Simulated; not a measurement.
# SiAsH3 (singlet): correlated methods under varied settings

What do other methods and options give for SiAsH3 (singlet) at this geometry, and how long do they take?

Computed with an electronic-structure code, Gaussian basis. Level: the settings change from run to run.

12 further runs of the same task are left out: 6 that didn't finish, 6 set aside as unsound or not needed. Runs told in other sessions of the task aren't counted.

## Step 1: What is computed

The geometry is a PBE0/def2-TZVP stationary point (not a proven minimum). No spin-orbit coupling is included. The filled d shell of As may be among the frozen orbitals whatever the setting's name suggests.

5 atoms, charge 0, spin multiplicity 1.

Atoms are counted from 1 here; the program's logs count them from 0.

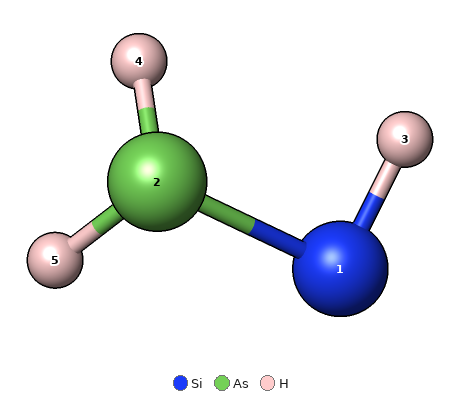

The geometry (silicon blue, arsenic green, hydrogen pink); atoms are numbered from 1 in the order of the file.

## Step 2: CISD/cc-pVDZ

File in.yaml:

```yaml
crystal:
  periodic: [false, false, false]
  atoms:
    - {symbol: Si, position_ang: [-0.042523, 0.096063, 1.701345]}
    - {symbol: As, position_ang: [0.039651, -0.018372, -0.635225]}
    - {symbol: H, position_ang: [0.026769, -1.426596, 1.763999]}
    - {symbol: H, position_ang: [-0.998195, -1.075279, -0.943937]}
    - {symbol: H, position_ang: [-0.790994, 1.190790, -1.009616]}
basis:
  gaussian: {orbitals: cc-pVDZ, point_charges: [{charge: -0.50, position_ang: [3.292, -0.995, -0.754]}]}
correlation: {active_space: {ras: {orbitals: [6, 0, 35], electrons: 12, max_holes: 2, max_particles: 2}, fixed_orbitals: true}}
accuracy: high
```

Command:

```bash
> dft run in.yaml --threads 1 --pin off --events-out ev --progress --plain --max-ram 2393MiB
```

The program printed:

```text
Functional definition: HF
  name "HF"
  cite "Fock, Z. Phys. 61, 126 (1930) doi:10.1007/BF01340294"
  parent pbe
  exchange = exact_x
  correlation = 0
1315 factors; integrals over basis functions are off by at most 4.5e-9 eV
mean field evaluation 1: about -68702.3655 eV, gradient 9.6e0 eV
mean field evaluation 2: about -68702.3737 eV, gradient 9.6e0 eV
mean field evaluation 4: about -68703.0160 eV, gradient 7.9e-1 eV
mean field evaluation 8: about -68703.0236 eV, gradient 4.1e-3 eV
mean field -68703.02356080 eV, -2524.7895472774 hartree, gradient 2.3e-8 eV, S^2 0.000000; 0 other end points of the search recorded, 0 dependent functions left out
reference -68703.02356080 eV, -2524.7895472774 hartree; 25, 25 occupied and 35, 35 virtual orbitals, 1315 factors
state -68708.89261325 eV, -2525.0052309769 hartree
Total energy: -68708.89261325 eV, -2525.0052309769 hartree
```

It took 2.3 s on 1 thread of Arm Neoverse V2, shared host.

From the report: 62,371 determinants.

## Step 3: HF/def2-SVP

in.yaml, as its differences from that of step 2:

```diff
@@ -9,4 +9,5 @@
 basis:
-  gaussian: {orbitals: cc-pVDZ, point_charges: [{charge: -0.50, position_ang: [3.292, -0.995, -0.754]}]}
-correlation: {active_space: {ras: {orbitals: [6, 0, 35], electrons: 12, max_holes: 2, max_particles: 2}, fixed_orbitals: true}}
-accuracy: high
+  gaussian: {orbitals: def2-SVP}
+magnetization: {spin_polarized: false}
+hamiltonian: {xc: hf}
+output: {orbitals: {seedname: orbitals}}
```

The command is unchanged.

The program printed:

```text
Functional definition: HF
  name "HF"
  cite "Fock, Z. Phys. 61, 126 (1930) doi:10.1007/BF01340294"
  parent pbe
  exchange = exact_x
  correlation = 0
637 factors; integrals over basis functions are off by at most 1.2e-3 eV
mean field evaluation 1: about -68693.0748 eV, gradient 1.0e1 eV
mean field evaluation 2: about -68693.0825 eV, gradient 1.0e1 eV
mean field evaluation 4: about -68693.7326 eV, gradient 1.2e0 eV
mean field evaluation 8: about -68693.7433 eV, gradient 8.8e-4 eV
mean field -68693.74329838 eV, -2524.4485039239 hartree, gradient 8.8e-6 eV, S^2 0.000000; 0 other end points of the search recorded, 0 dependent functions left out
reference -68693.74329838 eV, -2524.4485039239 hartree; 25, 25 occupied and 40, 40 virtual orbitals, 637 factors
Total energy: -68693.74329838 eV, -2524.4485039239 hartree
```

Run time: 0.48 s. Hardware: 1 thread of Arm Neoverse V2, shared host.

## Step 4: MP2 on UHF/6-31G

in.yaml, as its differences from that of step 3:

```diff
@@ -9,5 +9,5 @@
 basis:
-  gaussian: {orbitals: def2-SVP}
-magnetization: {spin_polarized: false}
-hamiltonian: {xc: hf}
-output: {orbitals: {seedname: orbitals}}
+  gaussian: {orbitals: 6-31G}
+magnetization: {spin_polarized: true, initial_magnetization: 0}
+hamiltonian: {pseudopotentials: {relativity: none}}
+correlation: {method: mp2, electrons: outside_noble_gas}
```

The command is unchanged.

The program printed:

```text
Functional definition: HF
  name "HF"
  cite "Fock, Z. Phys. 61, 126 (1930) doi:10.1007/BF01340294"
  parent pbe
  exchange = exact_x
  correlation = 0
487 factors; integrals over basis functions are off by at most 3.3e-4 eV
mean field evaluation 1: about -68692.0511 eV, gradient 6.3e0 eV
mean field evaluation 2: about -68692.1280 eV, gradient 6.4e0 eV
mean field evaluation 4: about -68692.6325 eV, gradient 6.3e-1 eV
mean field evaluation 8: about -68692.6408 eV, gradient 2.9e-3 eV
mean field evaluation 16: about -68692.6587 eV, gradient 6.3e-3 eV
mean field -68692.65866277 eV, -2524.4086443003 hartree, gradient 1.8e-6 eV, S^2 0.196500; 3 other end points of the search recorded, 0 dependent functions left out
19 core orbitals not correlated: weight in the atoms' cores, before any rotation towards them, 0.999 or more for the frozen orbitals, at most 0.000 for the correlated occupied ones
reference -68692.65866277 eV, -2524.4086443003 hartree; 6, 6 occupied and 23, 23 virtual orbitals, 487 factors
second order -2.63948360 eV of doubles, -0.00000000 eV of singles
Total energy: -68695.29814637 eV, -2524.5056435337 hartree
```

Wall time 0.93 s (1 thread of Arm Neoverse V2, shared host).

From the report: ⟨S²⟩ of the determinant 0.197 (pure singlet: 0.00).

## Step 5: CCSD(T) on RHF/cc-pVDZ

in.yaml, as its differences from that of step 4:

```diff
@@ -9,5 +9,4 @@
 basis:
-  gaussian: {orbitals: 6-31G}
-magnetization: {spin_polarized: true, initial_magnetization: 0}
-hamiltonian: {pseudopotentials: {relativity: none}}
-correlation: {method: mp2, electrons: outside_noble_gas}
+  gaussian: {orbitals: cc-pVDZ}
+magnetization: {spin_polarized: false}
+correlation: {method: ccsd_t, electrons: valence}
```

Launched as before.

The program printed:

```text
Functional definition: HF
  name "HF"
  cite "Fock, Z. Phys. 61, 126 (1930) doi:10.1007/BF01340294"
  parent pbe
  exchange = exact_x
  correlation = 0
644 factors; integrals over basis functions are off by at most 1.3e-3 eV
mean field evaluation 1: about -68702.3734 eV, gradient 9.9e0 eV
mean field evaluation 2: about -68702.3761 eV, gradient 9.9e0 eV
mean field evaluation 4: about -68703.0322 eV, gradient 1.1e0 eV
mean field evaluation 8: about -68703.0434 eV, gradient 9.1e-3 eV
mean field evaluation 16: about -68703.0388 eV, gradient 3.2e-1 eV
mean field -68703.04339488 eV, -2524.7902761665 hartree, gradient 1.4e-6 eV, S^2 0.000000; 0 other end points of the search recorded, 0 dependent functions left out; unrestricted orbitals would lower it
14 core orbitals not correlated: weight in the atoms' cores, before any rotation towards them, 1.000 or more for the frozen orbitals, at most 0.000 for the correlated occupied ones
reference -68703.04339488 eV, -2524.7902761665 hartree; 11, 11 occupied and 35, 35 virtual orbitals, 644 factors
second order -5.86544529 eV of doubles, -0.00000000 eV of singles
cycle   1  -6.61058548 eV  change   -7.5e-1 eV  update   8.5e-2
cycle   2  -6.94067279 eV  change   -3.3e-1 eV  update   3.3e-2
cycle   3  -6.98444988 eV  change   -4.4e-2 eV  update   1.5e-2
cycle   4  -6.98086859 eV  change    3.6e-3 eV  update   6.5e-3
cycle   5  -6.98075067 eV  change    1.2e-4 eV  update   3.0e-3
cycle   6  -6.98024051 eV  change    5.1e-4 eV  update   1.4e-3
cycle   7  -6.98038661 eV  change   -1.5e-4 eV  update   6.6e-4
cycle   8  -6.98057339 eV  change   -1.9e-4 eV  update   2.8e-4
cycle   9  -6.98049816 eV  change    7.5e-5 eV  update   1.1e-4
cycle  10  -6.98050736 eV  change   -9.2e-6 eV  update   4.8e-5
cycle  11  -6.98051394 eV  change   -6.6e-6 eV  update   2.2e-5
perturbative correction -0.22672581 eV, -0.0083320200 hartree
Total energy: -68710.25063464 eV, -2525.0551373422 hartree
```

Run time: 1.4 s. Hardware: 1 thread of Arm Neoverse V2, shared host.

From the report: correlation -7.2072 eV; T1 0.015; largest double amplitude 0.08.

## Step 6: CCSD/cc-pVDZ

in.yaml, as its differences from that of step 5:

```diff
@@ -9,4 +9,5 @@
 basis:
-  gaussian: {orbitals: cc-pVDZ}
+  gaussian: {orbitals: cc-pVDZ, fitting: {mean_field: def2-universal-jkfit}}
 magnetization: {spin_polarized: false}
-correlation: {method: ccsd_t, electrons: valence}
+hamiltonian: {xc: {name: B3LYP}}
+correlation: {method: ccsd, electrons: valence}
```

Launched as before.

The program printed:

```text
Functional definition: B3LYP
  name "B3LYP"
  cite "Stephens, Devlin, Chabalowski & Frisch, J. Phys. Chem. 98, 11623 (1994) doi:10.1021/j100096a001"
  cite "Becke, Phys. Rev. A 38, 3098 (1988) doi:10.1103/PhysRevA.38.3098"
  cite "Lee, Yang & Parr, Phys. Rev. B 37, 785 (1988) doi:10.1103/PhysRevB.37.785"
  cite "Vosko, Wilk & Nusair, Can. J. Phys. 58, 1200 (1980) doi:10.1139/p80-159"
  parameter a0 = 0.2
  parameter ax = 0.72
  parameter ac = 0.81
  exchange = (1 - a0 - ax)*slater_x + ax*b88_x + a0*exact_x
  correlation = (1 - ac)*vwn_rpa_c + ac*lyp_c
448 factors; integrals over basis functions are off by at most 3.8e-1 eV
mean field evaluation 1: about -68766.7071 eV, gradient 9.4e0 eV
mean field evaluation 2: about -68766.7052 eV, gradient 9.4e0 eV
mean field evaluation 4: about -68767.0734 eV, gradient 2.7e0 eV
mean field evaluation 8: about -68767.1016 eV, gradient 2.2e-2 eV
mean field evaluation 16: about -68767.1016 eV, gradient 2.8e-6 eV
mean field -68767.10163123 eV, -2527.1443729323 hartree, gradient 2.8e-6 eV, S^2 0.000000; 0 other end points of the search recorded, 0 dependent functions left out
14 core orbitals not correlated: weight in the atoms' cores, before any rotation towards them, 1.000 or more for the frozen orbitals, at most 0.000 for the correlated occupied ones
reference -68702.52902269 eV, -2524.7713733371 hartree; 11, 11 occupied and 35, 35 virtual orbitals, 448 factors
second order -6.25728409 eV of doubles, -0.34056813 eV of singles
cycle   1  -7.06154964 eV  change   -4.7e-1 eV  update   8.2e-2
cycle   2  -7.30926052 eV  change   -2.5e-1 eV  update   3.1e-2
cycle   3  -7.39685015 eV  change   -8.8e-2 eV  update   1.4e-2
cycle   4  -7.39530795 eV  change    1.5e-3 eV  update   4.5e-3
cycle   5  -7.39654345 eV  change   -1.2e-3 eV  update   1.7e-3
cycle   6  -7.39618086 eV  change    3.6e-4 eV  update   5.8e-4
cycle   7  -7.39625009 eV  change   -6.9e-5 eV  update   1.8e-4
cycle   8  -7.39633768 eV  change   -8.8e-5 eV  update   5.8e-5
cycle   9  -7.39633511 eV  change    2.6e-6 eV  update   1.9e-5
Total energy: -68709.92535780 eV, -2525.0431836390 hartree
```

Wall time 1.7 s (1 thread of Arm Neoverse V2, shared host).

From the report: correlation -7.3963 eV; T1 0.012; largest double amplitude 0.08. The orbitals are Kohn-Sham ones, so correlation energy and T1 don't compare with those on Hartree-Fock orbitals.

## Step 7: CISD/def2-SVP

in.yaml, as its differences from that of step 6:

```diff
@@ -9,5 +9,3 @@
 basis:
-  gaussian: {orbitals: cc-pVDZ, fitting: {mean_field: def2-universal-jkfit}}
-magnetization: {spin_polarized: false}
-hamiltonian: {xc: {name: B3LYP}}
-correlation: {method: ccsd, electrons: valence}
+  gaussian: {orbitals: def2-SVP}
+correlation: {active_space: {ras: {orbitals: [11, 0, 40], electrons: 22, max_holes: 2, max_particles: 2}, fixed_orbitals: true}}
```

Launched as before.

The program printed:

```text
Functional definition: HF
  name "HF"
  cite "Fock, Z. Phys. 61, 126 (1930) doi:10.1007/BF01340294"
  parent pbe
  exchange = exact_x
  correlation = 0
637 factors; integrals over basis functions are off by at most 1.2e-3 eV
mean field evaluation 1: about -68693.0748 eV, gradient 1.0e1 eV
mean field evaluation 2: about -68693.0825 eV, gradient 1.0e1 eV
mean field evaluation 4: about -68693.7326 eV, gradient 1.2e0 eV
mean field evaluation 8: about -68693.7433 eV, gradient 8.8e-4 eV
mean field -68693.74329838 eV, -2524.4485039239 hartree, gradient 1.5e-6 eV, S^2 0.000000; 0 other end points of the search recorded, 0 dependent functions left out
reference -68693.74329838 eV, -2524.4485039239 hartree; 25, 25 occupied and 40, 40 virtual orbitals, 637 factors
state -68702.29379903 eV, -2524.7627290270 hartree
Total energy: -68702.29379903 eV, -2524.7627290270 hartree
```

Run time: 9 s. Hardware: 1 thread of Arm Neoverse V2, shared host.

From the report: 280,281 determinants.

## Step 8: MP2 on UHF/cc-pVDZ

in.yaml, as its differences from that of step 7:

```diff
@@ -9,3 +9,5 @@
 basis:
-  gaussian: {orbitals: def2-SVP}
-correlation: {active_space: {ras: {orbitals: [11, 0, 40], electrons: 22, max_holes: 2, max_particles: 2}, fixed_orbitals: true}}
+  gaussian: {orbitals: cc-pVDZ}
+magnetization: {spin_polarized: true, initial_magnetization: 0}
+correlation: {method: mp2, electrons: outside_noble_gas}
+scf: {lower_state_search: light}
```

The command is unchanged.

The program printed:

```text
Functional definition: HF
  name "HF"
  cite "Fock, Z. Phys. 61, 126 (1930) doi:10.1007/BF01340294"
  parent pbe
  exchange = exact_x
  correlation = 0
644 factors; integrals over basis functions are off by at most 1.3e-3 eV
mean field evaluation 1: about -68702.3734 eV, gradient 7.0e0 eV
mean field evaluation 2: about -68702.3761 eV, gradient 7.0e0 eV
mean field evaluation 4: about -68703.0325 eV, gradient 7.7e-1 eV
mean field evaluation 8: about -68703.0434 eV, gradient 6.4e-3 eV
mean field evaluation 16: about -68703.0895 eV, gradient 2.1e-2 eV
mean field -68703.08966279 eV, -2524.7919764809 hartree, gradient 3.3e-6 eV, S^2 0.295866; 3 other end points of the search recorded, 0 dependent functions left out
19 core orbitals not correlated: weight in the atoms' cores, before any rotation towards them, 1.000 or more for the frozen orbitals, at most 0.000 for the correlated occupied ones
reference -68703.08966279 eV, -2524.7919764809 hartree; 6, 6 occupied and 35, 35 virtual orbitals, 644 factors
second order -5.14460677 eV of doubles, -0.00000000 eV of singles
Total energy: -68708.23426956 eV, -2524.9810372926 hartree
```

Wall time 1.5 s (1 thread of Arm Neoverse V2, shared host).

From the report: ⟨S²⟩ of the determinant 0.296 (pure singlet: 0.00).

## Step 9: CCSD on RHF/STO-3G

in.yaml, as its differences from that of step 8:

```diff
@@ -9,5 +9,5 @@
 basis:
-  gaussian: {orbitals: cc-pVDZ}
-magnetization: {spin_polarized: true, initial_magnetization: 0}
-correlation: {method: mp2, electrons: outside_noble_gas}
-scf: {lower_state_search: light}
+  gaussian: {orbitals: STO-3G}
+magnetization: {spin_polarized: false}
+correlation: {method: ccsd, electrons: valence}
+scf: {omitted_lower_state_checks: [cluster_reference]}
```

The command is unchanged.

The program printed:

```text
Functional definition: HF
  name "HF"
  cite "Fock, Z. Phys. 61, 126 (1930) doi:10.1007/BF01340294"
  parent pbe
  exchange = exact_x
  correlation = 0
these checks for a lower state are left out or cut short: cluster_reference
315 factors; integrals over basis functions are off by at most 2.0e-5 eV
mean field evaluation 1: about -67934.6325 eV, gradient 9.2e0 eV
mean field evaluation 2: about -67934.6443 eV, gradient 9.2e0 eV
mean field evaluation 4: about -67935.0952 eV, gradient 5.1e-1 eV
mean field evaluation 8: about -67935.0986 eV, gradient 6.5e-7 eV
mean field -67935.09861851 eV, -2496.5688261667 hartree, gradient 5.5e-6 eV, S^2 0.000000; 0 other end points of the search recorded, 0 dependent functions left out; unrestricted orbitals would lower it
14 core orbitals not correlated: weight in the atoms' cores, before any rotation towards them, 1.000 or more for the frozen orbitals, at most 0.000 for the correlated occupied ones
reference -67935.09861851 eV, -2496.5688261667 hartree; 11, 11 occupied and 5, 5 virtual orbitals, 315 factors
second order -1.68595512 eV of doubles, -0.00000000 eV of singles
cycle   1  -2.19202608 eV  change   -5.1e-1 eV  update   7.4e-2
cycle   2  -2.49244897 eV  change   -3.0e-1 eV  update   3.1e-2
cycle   3  -2.52124053 eV  change   -2.9e-2 eV  update   9.6e-3
cycle   4  -2.51961832 eV  change    1.6e-3 eV  update   4.3e-3
cycle   5  -2.52003942 eV  change   -4.2e-4 eV  update   1.7e-3
cycle   6  -2.51975186 eV  change    2.9e-4 eV  update   7.5e-4
cycle   7  -2.51952698 eV  change    2.2e-4 eV  update   3.7e-4
cycle   8  -2.51967805 eV  change   -1.5e-4 eV  update   1.3e-4
cycle   9  -2.51969709 eV  change   -1.9e-5 eV  update   5.5e-5
cycle  10  -2.51967114 eV  change    2.6e-5 eV  update   1.9e-5
Total energy: -67937.61828965 eV, -2496.6614223730 hartree
Checks for a lower state left out: cluster_reference
```

Wall time 0.18 s (1 thread of Arm Neoverse V2, shared host).

From the report: correlation -2.5197 eV; T1 0.010; largest double amplitude 0.07.

## Step 10: MP2 on UHF/cc-pVDZ

in.yaml, as its differences from that of step 9:

```diff
@@ -9,5 +9,4 @@
 basis:
-  gaussian: {orbitals: STO-3G}
-magnetization: {spin_polarized: false}
-correlation: {method: ccsd, electrons: valence}
-scf: {omitted_lower_state_checks: [cluster_reference]}
+  gaussian: {orbitals: cc-pVDZ, fitting: {mean_field: def2-universal-jkfit}, point_charges: [{charge: -0.50, position_ang: [4.573, 0.568, 0.108]}]}
+magnetization: {spin_polarized: true, initial_magnetization: 0}
+correlation: {method: mp2, electrons: outside_noble_gas}
```

The command is unchanged.

The program printed:

```text
Functional definition: HF
  name "HF"
  cite "Fock, Z. Phys. 61, 126 (1930) doi:10.1007/BF01340294"
  parent pbe
  exchange = exact_x
  correlation = 0
448 factors; integrals over basis functions are off by at most 3.8e-1 eV
mean field evaluation 1: about -68702.4019 eV, gradient 6.9e0 eV
mean field evaluation 2: about -68702.9757 eV, gradient 2.2e0 eV
mean field evaluation 4: about -68703.0637 eV, gradient 2.3e-1 eV
mean field evaluation 8: about -68703.0957 eV, gradient 3.3e-1 eV
mean field evaluation 16: about -68703.0877 eV, gradient 3.4e-1 eV
mean field -68703.10247478 eV, -2524.7924473128 hartree, gradient 2.6e-6 eV, S^2 0.266505; 3 other end points of the search recorded, 0 dependent functions left out
19 core orbitals not correlated: weight in the atoms' cores, before any rotation towards them, 1.000 or more for the frozen orbitals, at most 0.000 for the correlated occupied ones
reference -68703.10247478 eV, -2524.7924473128 hartree; 6, 6 occupied and 35, 35 virtual orbitals, 448 factors
second order -5.15015188 eV of doubles, -0.00000000 eV of singles
Total energy: -68708.25262666 eV, -2524.9817119034 hartree
```

Wall time 1.1 s (1 thread of Arm Neoverse V2, shared host).

From the report: ⟨S²⟩ of the determinant 0.267 (pure singlet: 0.00).

## Step 11: All runs side by side

| level | correlated | functions | energy (eV) | time |
| --- | --- | --- | --- | --- |
| CISD/cc-pVDZ (beside a point charge) | outside noble gas | 60 | -68708.8926 | 2.3 s |
| HF/def2-SVP |  | 65 | -68693.7433 | 0.48 s |
| MP2 on UHF/6-31G | outside noble gas | 48 | -68695.2981 | 0.93 s |
| CCSD(T) on RHF/cc-pVDZ | valence | 60 | -68710.2506 | 1.4 s |
| CCSD/cc-pVDZ (on B3LYP orbitals) | valence | 60 | -68709.9254 | 1.7 s |
| CISD/def2-SVP | valence | 65 | -68702.2938 | 9 s |
| MP2 on UHF/cc-pVDZ | outside noble gas | 60 | -68708.2343 | 1.5 s |
| CCSD on RHF/STO-3G | valence | 30 | -67937.6183 | 0.18 s |
| MP2 on UHF/cc-pVDZ (beside a point charge) | outside noble gas | 60 | -68708.2526 | 1.1 s |

## Step 12: Outcome

| quantity | value |
| --- | --- |
| runs | 9 |
| quickest | CCSD on RHF/STO-3G, 0.18 s |
| slowest | CISD/def2-SVP, 9 s |

What this shows: Total energies in different bases, with other cores or another treatment of relativity can't be set against each other. «valence» and «outside noble gas» are the program's key words; the logs give how many orbitals each freezes, and for Ga to Kr the 3d shell needn't follow the word's plain sense. CISD/def2-SVP took 50 times as long as CCSD on RHF/STO-3G; the jobs differ in more than the method.
